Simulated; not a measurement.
## Single-point calculation of InN$_{2}$H$_{4}$Br

System: InN$_{2}$H$_{4}$Br.
Method: RHF-CCSD(T), frozen core/def2-TZVPP.

The geometry comes from this level: PBE0-D4/def2-TZVP.

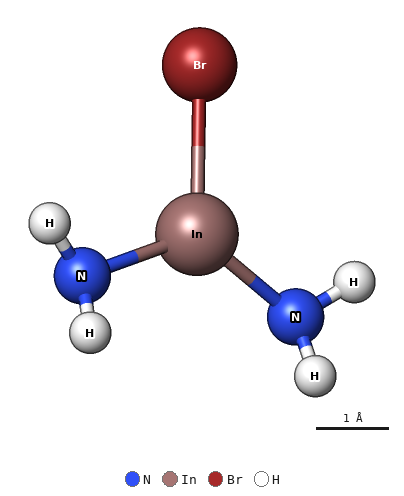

Fig. 1: The structure (ball-and-stick view, seen at a tilt). Sticks mark near contacts.

Input
```yaml
crystal:
  periodic: [false, false, false]
  atoms:
    - {symbol: N, position_ang: [-0.806918, 1.671640, 0.052364]}
    - {symbol: In, position_ang: [-0.187457, -0.199516, -0.342154]}
    - {symbol: N, position_ang: [0.818531, -1.443164, 0.875185]}
    - {symbol: Br, position_ang: [-1.147923, -1.237115, -2.372700]}
    - {symbol: H, position_ang: [-1.123111, 2.190585, -0.754911]}
    - {symbol: H, position_ang: [-0.188237, 2.254429, 0.598480]}
    - {symbol: H, position_ang: [1.200058, -2.261222, 0.421102]}
    - {symbol: H, position_ang: [1.527158, -1.032736, 1.466835]}
basis:
  gaussian: {orbitals: def2-TZVPP}
correlation: {method: ccsd_t}
output: {orbitals: {seedname: orbitals}}
```

Machine: 4 CPU threads, shared host.

Log
```
Functional definition: HF
  name "HF"
  cite "Fock, Z. Phys. 61, 126 (1930) doi:10.1007/BF01340294"
  parent pbe
  exchange = exact_x
  correlation = 0
1502 factors; integrals over basis functions are off by at most 7.2e-4 eV
mean field evaluation 1: about -78172.8309 eV, gradient 5.0e1 eV
mean field evaluation 2: about -78172.8808 eV, gradient 5.0e1 eV
mean field evaluation 4: about -78177.7948 eV, gradient 3.0e0 eV
mean field evaluation 8: about -78177.8361 eV, gradient 2.5e-1 eV
mean field evaluation 16: about -78172.8315 eV, gradient 5.0e1 eV
mean field -78177.83632586 eV, -2872.9824941345 hartree, gradient 2.3e-6 eV, S^2 0.000000; 0 other end points of the search recorded, 0 dependent functions left out
15 core orbitals not correlated: weight in the atoms' cores, before any rotation towards them, 1.000 or more for the frozen orbitals, at most 0.000 for the correlated occupied ones
reference -78177.83632586 eV, -2872.9824941345 hartree; 22, 22 occupied and 179, 179 virtual orbitals, 1502 factors
second order -27.03605892 eV of doubles, -0.00000000 eV of singles
cycle   1  -26.58938726 eV  change    4.5e-1 eV  update   1.1e-1
cycle   2  -27.18285577 eV  change   -5.9e-1 eV  update   3.3e-2
cycle   3  -27.30974946 eV  change   -1.3e-1 eV  update   2.0e-2
cycle   4  -27.29374863 eV  change    1.6e-2 eV  update   5.8e-3
cycle   5  -27.29016228 eV  change    3.6e-3 eV  update   2.9e-3
cycle   6  -27.29149614 eV  change   -1.3e-3 eV  update   1.0e-3
cycle   7  -27.29108730 eV  change    4.1e-4 eV  update   4.4e-4
cycle   8  -27.29097388 eV  change    1.1e-4 eV  update   1.5e-4
cycle   9  -27.29106985 eV  change   -9.6e-5 eV  update   5.8e-5
cycle  10  -27.29106017 eV  change    9.7e-6 eV  update   2.0e-5
```

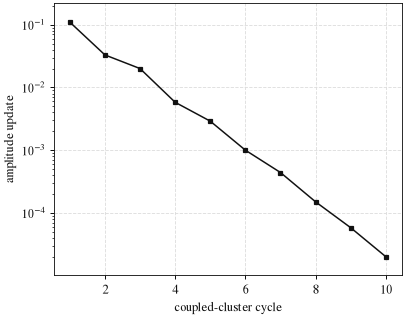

Fig. 2: Convergence of the coupled-cluster equations: amplitude update against the coupled-cluster cycle. The residual falls at every step.

```
perturbative correction -0.99144642 eV, -0.0364349840 hartree
Total energy: -78206.11883245 eV, -2874.0218570812 hartree
```

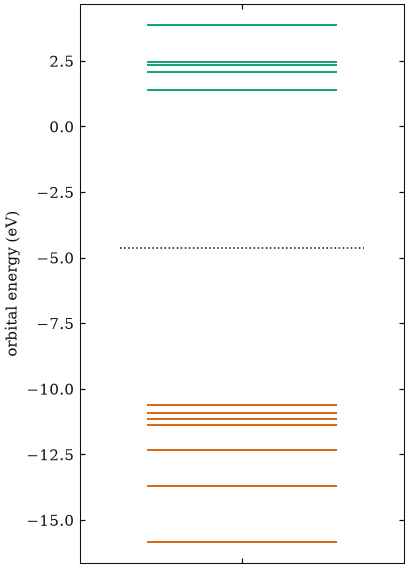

Fig. 3: Orbital energies near the frontier; the dotted line parts filled from empty levels, and levels within 0.02 eV of each other stand side by side. Highest filled −10.62 eV, lowest empty 1.40 eV, 12.02 eV apart.

Key numbers

| quantity | value |
| --- | --- |
| outcome | converged |
| total energy | −78206.1188 eV |
| mean-field energy | −78177.8363 eV |
| CCSD correlation | −27.2911 eV |
| (T) correction | −0.9914 eV |
| T1 diagnostic | 0.012 |
| SCF solution under orbital rotations | stable |
| HOMO | −10.62 eV |
| LUMO | 1.40 eV |
| wall time | 79 s (CPU time 4.8 min) |
| peak memory | 3.7 GiB |
